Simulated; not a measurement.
## Single-point calculation of NiS (part 1 of 4)

- system: NiS (4 atoms in the cell)
- method: DFT, PBE, plane waves, PAW, spin-polarised

The structure derives from an entry of the Crystallography Open Database. Figures and captions count atoms from 1; the log counts them from 0 in places.

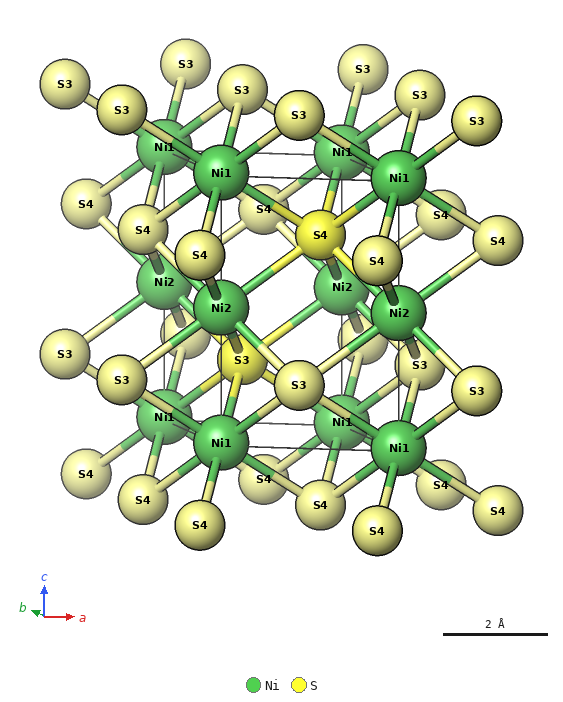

**Figure 1.** The input geometry (ball-and-stick view of the cell of the calculation, seen slightly off an axis; neighbours outside the cell are drawn fainter; atoms are numbered from 1 in the order of the input). An atom can appear more than once, as a periodic image. Near neighbours in the periodic cell (some may lie outside the picture): Ni has 6 S at 2.41 Å; S has 6 Ni at 2.41 Å.

**Input file**
```yaml
crystal:
  lattice:
    - [3.492241527522, -1.091933560173e-10, -5.535139260486e-18]
    - [-1.746120763666, 3.02436987904, 8.515598861257e-19]
    - [-8.682788750119e-18, -3.470545676778e-18, 5.261588147935]
  atoms:
    - { symbol: Ni, position: [2.130891523876e-18, 7.102971746509e-19, 0.01223546359298], spin: 2.0 }
    - { symbol: Ni, position: [2.130881005431e-18, 7.102936685028e-19, 0.5122354031966], spin: -2.0 }
    - { symbol: S, position: [0.3333333333333, 0.6666666666667, 0.2627652759448] }
    - { symbol: S, position: [0.6666666666667, 0.3333333333333, 0.7627638572656] }
basis:
  ecutwfc: 420
  ecutrho_ratio: 4
kpoints:
  mp_grid: { grid: [8, 8, 4] }
hamiltonian:
  xc: pbe
scf:
  occupations: { method: cold, width: 0.15 }
  convergence: { dr2_threshold: 1.0e-06 }
output:
  forces: true
  stress: true
  write_density: true
  write_potential: true
  elf: true
  volumetric_format: npy
magnetization:
  spin_polarized: true
```

Launched with:
```bash
dft run input.yaml --threads 4 --pin off --max-ram 8192MiB --backend cpu --events-out ev --progress --plain --runs-dir out
```

**The program's output**
```
Warning: scf.convergence.dr2_threshold = 1e-6 eV is looser than this run's default, which is 1e-7 eV or tighter. The error in the forces grows as the threshold's square root, so leave the key out unless less accurate forces are enough
Warning: output.stress: scf.convergence.dr2_threshold = 1e-6 eV is looser than the 4e-10 eV advised for a printed stress (1e-10 eV for each atom of the cell: 4). What an SCF threshold leaves in a stress goes as its square root, and in the free energy as the threshold itself, and one threshold admits the most on a small cell: of the crystals measured, under no hybrid functional and no lock of the moments, on runs that ended without the residual-converged pass, on stresses that held no estimate of that error, the worst erred by over 100 MPa in a component at 1e-7 eV an atom and by under 5 at 1e-10. Set scf.convergence.dr2_threshold to 4e-10 eV or tighter. The threshold is an SCF's pass mark: one that does not reach it within its budget of iterations ends unconverged, or closes short of it on a stop that the run arms, and scf.convergence.dr2_threshold's page says what that costs each kind of run
Engine: dft, aarch64-unknown-linux-gnu
Pseudopotentials: kind: paw
Pseudopotential: Ni, paw, valence charge 18, recommended cutoff 420 eV (normal), Ni.paw
Pseudopotential: S, paw, valence charge 6, recommended cutoff 420 eV (normal), S.paw
Functional definition: PBE
  parameter kappa = 0.804
  parameter beta = 0.06672455060314922
  exchange = pbe_x(kappa = kappa, mu = beta*pi^2/3)
  correlation = pbe_c(beta = beta)
Crystal: 4 atoms, lattice volume = 55.572 Å³
Basis set: ecut = 420 eV, 1103 PW (Γ), exchange–correlation on 48×48×72 points (8 copies of the dense FFT grid, shifted against one another)
Bands: 32, of which v1, the nominal top of the filled ones, is band 24 counted from 1 (23 counted from 0)
Symmetry: 6 space group operations
Space group: P3m1 (ITA 156), of the structure as read, at distance tolerance 3.8e-5 Å
Magnetic group: BNS 186.206 (UNI 1436), of the structure as read, at distance tolerance 3.8e-5 Å
k-points: 35 of 256 (time reversal used)
Non-local potential: Ni, projectors of the file, l = 0: 3, l = 1: 2, l = 2: 3, l = 3: 1
Non-local potential: S, projectors of the file, l = 0: 2, l = 1: 2, l = 2: 2
PAW form: soft (Blöchl's): semilocal exchange-correlation on the pseudo side does not see the compensation charge
PAW one-centre angular grid: Ni, 590 points (default); XC on 64 Gauss nodes
PAW one-centre angular grid: S, 110 points (default); XC on 64 Gauss nodes
Initial density: superposition of atomic densities (chi_scale 0.1, normalization cell)
Starting moments: Σ|m| = 4 μB on 2 of 4 sites
Starting magnetic order: altermagnet, g-wave, bulk spin-momentum locking; spin-degenerate planes through Γ normal to [0 0 1], [1 -1 0], [1 2 0], [2 1 0] of the run's lattice
Initial wavefunctions: pseudopotential atomic-orbital guess
Functional: x = pbe(κ = 0.804, μ = 0.2195149727645171), c = pbe(β = 0.06672455060314922)
iter 1 solved again at ethr=8.45e-4 eV; its pass at ethr=3.10e-3 eV (dr2=4.06e-1 eV) is discarded
```

Timing: the run behind this (4 atoms in its input) took 60 s (wall time) on 4 threads of Arm Neoverse V1, with a peak memory of 0.6 GiB. The host was shared with other jobs. The program was a development build.
